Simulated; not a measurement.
# Charge state 0 of Ti_Al in AlN (F-43m), part 2 of 2

Wanted: the geometry of Ti_Al at charge 0 in AlN (F-43m), and the states that it brings. We take a cell of 54 host atoms with 1 Al taken out and 1 Ti put in.

Plane-wave PAW DFT, r2SCAN; relaxation and single points of a defect supercell.

So far: The structure; Relaxing the atoms, r2SCAN.

### 2. Relaxing the atoms, r2SCAN (continued)

Level of this step: plane-wave PAW DFT, r2SCAN; relaxation of all atoms of a defect supercell; PAW set soft_1.

Relaxation path:

| step | energy less that of the first step (eV) | largest force component (eV/Å) |
| --- | --- | --- |
| 1 | 0.0000 | 2.1547 |
| 2 | -1.3503 | 1.0339 |
| 3 | -1.5636 | 1.9067 |
| 4 | -1.7945 | 0.9036 |
| 5 | -1.8073 | 0.8244 |
| 6 | -1.8236 | 0.0406 |
| 7 | -1.8236 | 0.0388 |
| 8 | -1.8238 | 0.0255 |
| 9 | -1.8239 | 0.0278 |
| 10 | -1.8242 | 0.0298 |
| 11 | -1.8245 | 0.0211 |
| 12 | -1.8247 | 0.0125 |

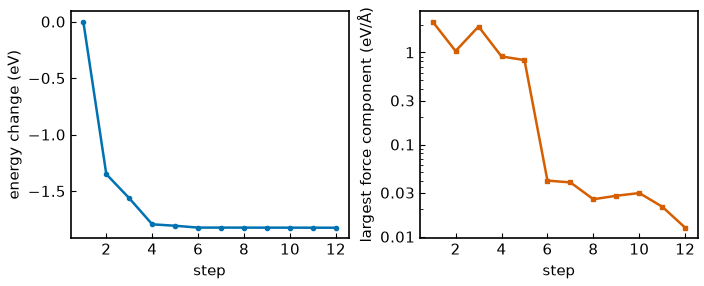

Energy and largest force along the relaxation.

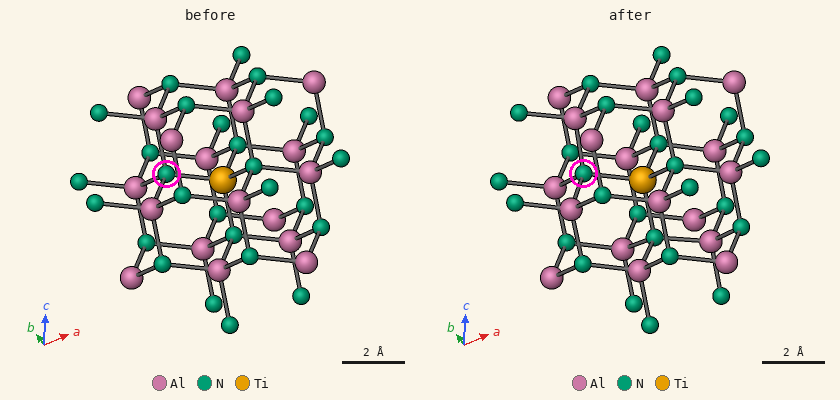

Before and after: the atoms that start within 5 Å of the centre. N18, which moves most, is ringed if it is among them.

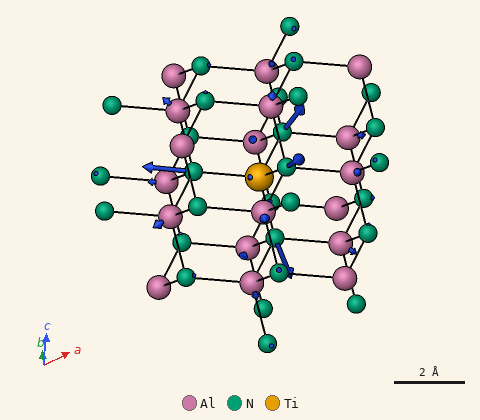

Displacements in the relaxation from the typed sites near the centre, exaggerated, the mean shift taken out; the longest in the cell stands for 0.10 Å.

The atoms that moved most (Å, from the sites as typed, ahead of the random displacement, the mean shift of all atoms taken out):

| atom | dx | dy | dz | length |
| --- | --- | --- | --- | --- |
| N18 | 0.050 | -0.051 | -0.066 | 0.097 |
| N30 | -0.049 | 0.051 | -0.065 | 0.096 |
| N34 | -0.044 | -0.045 | 0.070 | 0.094 |
| N36 | 0.045 | 0.047 | 0.067 | 0.093 |
| Al17 | -0.003 | -0.022 | -0.019 | 0.029 |
| Al29 | -0.021 | -0.001 | -0.017 | 0.027 |
| Al13 | 0.018 | 0.001 | -0.016 | 0.024 |
| Al25 | 0.002 | 0.018 | -0.016 | 0.024 |

The largest force component ends at 0.0125 eV/Å, within the tolerance of 0.02 eV/Å. The energy fell by 1.82 eV, counted from the randomly displaced start.

Neighbours of Ti35 at the end:

| atom | distance (Å) |
| --- | --- |
| N18 | 1.981 |
| N30 | 1.984 |
| N34 | 1.988 |
| N36 | 1.992 |
| Al31 | 3.103 |
| Al5 | 3.103 |
| Al33 | 3.103 |
| Al13 | 3.106 |
| Al47 | 3.107 |
| Al25 | 3.108 |
| Al17 | 3.109 |
| Al29 | 3.109 |
| Al23 | 3.115 |
| Al21 | 3.116 |
| Al51 | 3.118 |
| Al53 | 3.118 |

### 3. Single point on the relaxed structure

The relaxed structure is kept and the sampling changed to a 2×2×2 shifted mesh. This run also reports how far each state near the gap is spread, and the spin density at the nuclei.

The sampling is now a 2×2×2 shifted mesh.

File q0_M1.point/input.yaml:

```yaml
crystal:
  checkpoint: "../q0_M1.relax.run"
  host: checkpoint
basis:
  ecutwfc: 500
  xc_grid: 2
hamiltonian:
  xc: r2scan
  pseudopotentials: { kind: paw, paw: { folder: soft_1 } }
kpoints:
  mp_grid: { grid: [2, 2, 2], shift: [0.5, 0.5, 0.5] }
magnetization:
  spin_polarized: true
  initial_magnetization: 1
  spin_locking: { lock_magnetization: hard }
scf:
  occupations: { method: fermi_dirac, width: 0.01 }
  max_iter: 60
output:
  forces: true
  eigenvalues: true
  charged_corrections:
    epsilon: 4.64
    static_epsilon: 8.51
    defect_position: [0.333333, 0.666667, 0.666667]
  eigenstates: { localisation: true }
  populations: true
  efg: {}
checkpoint:
  read: "../q0_M1.relax.run"
  write: "../q0_M1.point.run"
  compress: false
  write_wavefunctions: false
  write_every: 100000
```

On the command line:

```sh
> dft run input.yaml --threads 4 --pin off --max-ram 7536MiB --backend cpu --events-out ev --progress --plain --runs-dir out
```

Numbers of over 12 decimals in the logs are rounded to 6 here.

The log of the run:

```text
[...]
crystal.checkpoint: the structure is that of <dir>, a `relax` run, at its step 12: its result, under r2scan at a charge of 0 e; 54 atoms read, 1 with a starting moment; crystal.structure_sha256 for this input is
[...]
Crystal: 54 atoms, lattice volume = 563.102 Å³
Basis set: ecut = 500 eV, 14331 PW (Γ), exchange–correlation on 144×144×144 points (8 copies of the dense FFT grid, shifted against one another)
Bands: 167, of which v1, the nominal top of the filled ones, is band 113 counted from 1 (112 counted from 0)
Symmetry: 1 space group operations
[...]
k-points: 4 of 8 (time reversal used)
[...]
Stability of the state it starts from, as read at its close in the collinear treatment: not read, because the mixer in use, unlike msr1, does not test its closes by its own steps (another_mixer); its run was given moments
Starting moments: Σ|m| = 1 μB on 1 of 54 sites; this step starts from the density that it was given
[...]
SCF iter  12: F=-27030.063757 eV  HF=-27030.063757 eV  |F-HF|=2.83e-8  |Δ(HF+E_count)|=   6.89e-8  Δρ=2.23e-6 (↑2.23e-6 ↓1.58e-6)  dr2=2.69e-8  dr2_τ=3.78e-10  dr2_m=8.93e-10  M=1.000 μB ∫|m|=1.120 μB  ethr=3.46e-11  ⟨swp⟩=3.0  Hψ=3160  notcnv=0
SCF 1 converged in 12 iterations: F = -27030.063757 eV  dr2 = 2.69e-8
[...]
this state was not tested for a lower state beside it, because the mixer in use, unlike msr1, does not test its closes by its own steps (another_mixer; see scf.mixing.algorithm and scf.lower_state_search)
SCF converged after 12 iterations
Magnetization: 1.0000 μB (113.0000 up, 112.0000 down)
Absolute magnetization: 1.1127 μB (∫|ρ↑−ρ↓|, with the PAW one-centre terms)
[...]
Per-site moments (μB) at R_I (Å): [(0.000155306, 0.779912), (-9.980637558397489e-5, 0.779697), (0.000169075, 0.780176), [... 51 left out ...]
Free energy (F): -27030.063757 eV
[...]
Internal energy: -27030.063749 eV  (E = F + TS)
E sigma→0 (E₀):  -27030.063753 eV
Entropy (-TS):   -0.000008 eV (-0.000 meV/atom)
Fermi energy:    10.866939 (↑ 10.866941, ↓ 8.918158) eV
[...]
--- Forces (eV/Å), atoms counted from 1 ---
  atom   1  Al     0.03987511     0.05089512     0.05683802
  atom   2  N     -0.04529713    -0.02916981    -0.03799181
  [... 2 atoms left out ...]
  atom   5  Al     0.04063550     0.03708544     0.04714861
  [... 12 atoms left out ...]
  atom  18  N     -0.01764098     0.00026167    -0.08721205
  [... 2 atoms left out ...]
  atom  21  Al     0.02830759     0.02144565     0.07336124
  [... 8 atoms left out ...]
  atom  30  N     -0.02175793    -0.02128894    -0.09875527
  [... 2 atoms left out ...]
  atom  33  Al     0.06147640     0.05494231    -0.00577839
  atom  34  N     -0.02891583    -0.01528760    -0.11830865
  atom  35  Ti     0.01210705    -0.02284039     0.18846620
  atom  36  N     -0.03259917    -0.03620692    -0.07459252
  [... 10 atoms left out ...]
  atom  47  Al     0.04664830     0.04459441     0.03841524
  [... 3 atoms left out ...]
  atom  51  Al     0.02398463     0.02582971     0.07885198
  [... 3 atoms left out ...]
  max |Σ_I F_I| component: 7.89e-3 eV/Å
--- PAW observables at the nuclei: V_zz in 10²¹ V/m², potentials from the cell's mean, atoms counted from 1 ---
  [... 8 lines on atoms farther from the defect left out ...]
  atom   5  Al V_zz =    -0.417220   η = 0.1803   by run symmetry: allowed
            electrostatic potential = -1231.040208 V   contact ρ = 10108.171518 e/Å³   contact ρ_s (e/Å³): all electrons -0.002741, valence -0.002231
  [... 24 lines on atoms farther from the defect left out ...]
  atom  18  N  V_zz =    -1.480714   η = 0.4417   by run symmetry: allowed
[...]
atom  21  Al V_zz =    -0.393999   η = 0.6791   by run symmetry: allowed
[...]
atom  30  N  V_zz =    -1.440083   η = 0.4871   by run symmetry: allowed
[...]
atom  33  Al V_zz =    -0.444033   η = 0.4902   by run symmetry: allowed
[...]
atom  34  N  V_zz =    -1.422762   η = 0.5044   by run symmetry: allowed
[...]
atom  35  Ti V_zz =    +6.861285   η = 0.1028   by run symmetry: allowed
[...]
atom  36  N  V_zz =    -1.375608   η = 0.5374   by run symmetry: allowed
[...]
atom  47  Al V_zz =    -0.399782   η = 0.2365   by run symmetry: allowed
[...]
atom  51  Al V_zz =    -0.395708   η = 0.6514   by run symmetry: allowed
[...]
--- Band table (eV; the first three rows and the last of 8) ---
[...]
[... further k-points left out ...]
--- Löwdin populations: 54 sites ---
  site symbol       q [e]    m [muB]
     0     Al      1.8904     0.0015
     1      N      6.0458    -0.0001
  [... 2 atoms left out ...]
     4     Al      1.9039     0.0041
  [... 12 atoms left out ...]
    17      N      5.9997    -0.0081
  [... 2 atoms left out ...]
    20     Al      1.9069     0.0058
  [... 8 atoms left out ...]
    29      N      6.0000    -0.0068
  [... 2 atoms left out ...]
    32     Al      1.9037     0.0049
    33      N      6.0004    -0.0089
    34     Ti     10.8266     0.9096
    35      N      6.0016    -0.0085
  [... 10 atoms left out ...]
    46     Al      1.9039     0.0044
  [... 3 atoms left out ...]
    50     Al      1.9065     0.0056
  [... 3 atoms left out ...]
  spilling = 0.007690 (of n_electrons = 225.000000)
```

Run time: 2.3 min. Hardware: 4 threads of Arm Neoverse V1, shared host; peak memory 3 GiB; 8.8 min of CPU time.

Under r2SCAN at a 2×2×2 shifted mesh the largest force component on this structure is 0.19 eV/Å, so it isn't at rest in these settings.

From eigenstates.tsv, first k-point; energies on the run's zero. The participation number counts the atoms that a state is spread over, of 54; bands count from 0.

| spin | band | energy (eV) | occupation | participation | largest share on | share |
| --- | --- | --- | --- | --- | --- | --- |
| down | 106 | 6.505 | 1.00 | 26.1 | N50 | 0.09 |
| down | 107 | 6.510 | 1.00 | 25.6 | N12 | 0.09 |
| down | 108 | 6.607 | 1.00 | 30.7 | N34 | 0.07 |
| down | 109 | 6.611 | 1.00 | 31.1 | N30 | 0.06 |
| down | 110 | 6.790 | 1.00 | 31.1 | N40 | 0.05 |
| down | 111 | 6.792 | 1.00 | 30.9 | N2 | 0.05 |
| down | 112 | 11.634 | 0.00 | 7.0 | Ti35 | 0.36 |
| down | 113 | 11.690 | 0.00 | 13.6 | Ti35 | 0.24 |
| down | 114 | 11.751 | 0.00 | 15.8 | Ti35 | 0.22 |
| down | 115 | 12.002 | 0.00 | 3.5 | Ti35 | 0.52 |
| down | 116 | 12.226 | 0.00 | 53.2 | N38 | 0.02 |
| up | 107 | 6.509 | 1.00 | 26.5 | N12 | 0.09 |
| up | 108 | 6.594 | 1.00 | 33.1 | N54 | 0.06 |
| up | 109 | 6.603 | 1.00 | 31.4 | N34 | 0.06 |
| up | 110 | 6.787 | 1.00 | 30.4 | N44 | 0.05 |
| up | 111 | 6.788 | 1.00 | 31.0 | N40 | 0.05 |
| up | 112 | 10.667 | 1.00 | 1.9 | Ti35 | 0.71 |
| up | 113 | 11.263 | 0.00 | 2.5 | Ti35 | 0.62 |
| up | 114 | 11.519 | 0.00 | 7.4 | Ti35 | 0.35 |
| up | 115 | 11.620 | 0.00 | 7.3 | Ti35 | 0.35 |
| up | 116 | 11.791 | 0.00 | 8.8 | Ti35 | 0.32 |
| up | 117 | 12.211 | 0.00 | 53.1 | N38 | 0.03 |

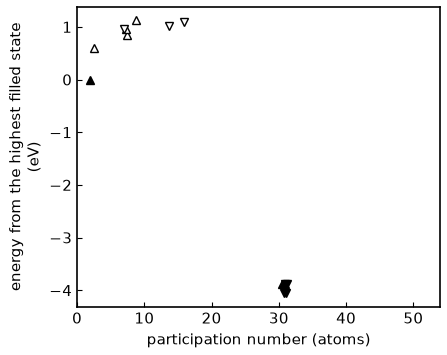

States next to the filling edge at the first k-point: energy against spread. Filled marks are occupied, open marks empty; triangles up and down are the spins.

Under r2SCAN at the first k-point of a 2×2×2 shifted mesh, the highest filled state is spin up, spread over 2 of 54 atoms, and the lowest empty one, 0.60 eV above it, is spin up, spread over 3 of 54 atoms.

Löwdin populations of the atoms near the centre, and their excess over far atoms of the same element, which can also hold differences between inequivalent host sites (the log counts sites from 0):

| atom | distance from the centre (Å) | electrons | excess |
| --- | --- | --- | --- |
| Ti35 | 0.02 | 10.827 | - |
| N34 | 1.98 | 6.000 | -0.049 |
| N36 | 1.99 | 6.002 | -0.048 |
| N30 | 1.99 | 6.000 | -0.050 |
| N18 | 1.99 | 6.000 | -0.050 |
| Al33 | 3.10 | 1.904 | 0.014 |
| Al51 | 3.10 | 1.906 | 0.017 |
| Al21 | 3.10 | 1.907 | 0.018 |

The largest moments in the atoms' spheres: Ti35 0.61, N34 0.00, N36 0.00, N18 0.00, N30 0.00, Al29 0.00 μB.

Isotropic hyperfine couplings from the contact spin densities (Fermi contact term with core polarisation, no dipolar part), the largest:

| atom | isotope | distance from the centre (Å) | contact spin density (e/Å³) | A (MHz) |
| --- | --- | --- | --- | --- |
| Al29 | 27Al | 3.12 | 0.103 | 17.8 |
| Al17 | 27Al | 3.12 | 0.102 | 17.5 |
| Ti35 | 47Ti | 0.02 | -0.452 | 16.9 |
| Al25 | 27Al | 3.12 | 0.0960 | 16.6 |
| Al53 | 27Al | 3.11 | 0.0952 | 16.4 |
| Al23 | 27Al | 3.11 | 0.0952 | 16.4 |
| Al21 | 27Al | 3.10 | 0.0942 | 16.3 |
| Al51 | 27Al | 3.10 | 0.0923 | 16.0 |
| Al13 | 27Al | 3.12 | 0.0914 | 15.8 |
| N36 | 14N | 1.99 | -0.0491 | -2.4 |

From the caveats of place-levels on the r2SCAN run of this state at a 2×2×2 shifted mesh, each cut to its opening words:

- charge 0 (1 μB): its alignment with the host at atomic sites is doubtful: the mean over the far sites moves by +0.0626 eV from their farther parts to their nearer, more than [...]
- charge 0 (1 μB): flagged: stability check not made

### 4. Results

```
charge                                                                 : 0
total moment                                                           : 1.00 μB, locked in the input
energy gained in the first finished relaxation of this state as set up : 1.82 eV, from the randomly displaced start
largest displacement from the ideal sites                              : 0.10 Å
neighbours of Ti35                                                     : N 1.98, N 1.98, N 1.99, N 1.99, Al 3.10, Al 3.10, Al 3.10, Al 3.11, Al 3.11, Al 3.11, Al 3.11, Al 3.11, Al 3.12, Al 3.12 Å
move of Ti35 off its site                                              : 0.01 Å
highest filled state at the first k-point                              : spin up, spread over 2 of 54 atoms
lowest empty state at the first k-point                                : 0.60 eV above it, spin up, spread over 3 of 54 atoms
largest moment in an atom's sphere                                     : 0.61 μB on Ti35
```

**Reading.** At charge 0 the cell relaxes by 1.82 eV from its start (a figure that depends in part on that start) in its first finished relaxation; after the last one (r2SCAN) atoms stand up to 0.10 Å from the ideal sites; at the first k-point the highest filled state is spread over 2 of 54 atoms and the lowest empty one lies 0.60 eV above it. place-levels (r2SCAN) holds charge 0 at 1 μB, and puts (+1/0) at 3.52 eV and (0/−1) at 4.13 eV (with band filling) above the valence top, with a gap of 3.92 eV. The energy fell by 1.825 eV from the randomly displaced start; against the sites as typed, N18 ends farthest off, by 0.10 Å, once the mean shift is taken out. Limits: r2SCAN makes the gap too small and tends to spread out bound carriers; force components of up to 0.19 eV/Å remain in a run at the final settings.

[Logs are printed without paths, hosts, clocks, repeated set-up lines and the standing remarks that a program may print on its own settings, such as how far it seeks lower states.]

[Hosts, paths, dates, database ids (printed as entryN), source tags and the programs' standing remarks are cut or masked in the printed files.]

[A defect's name tells the site on which it was built; relaxed atoms can leave that site.]

[For some hosts the program warned that the k-mesh of the response run may be too coarse for force constants and the static dielectric constant; such warnings are not shown here.]
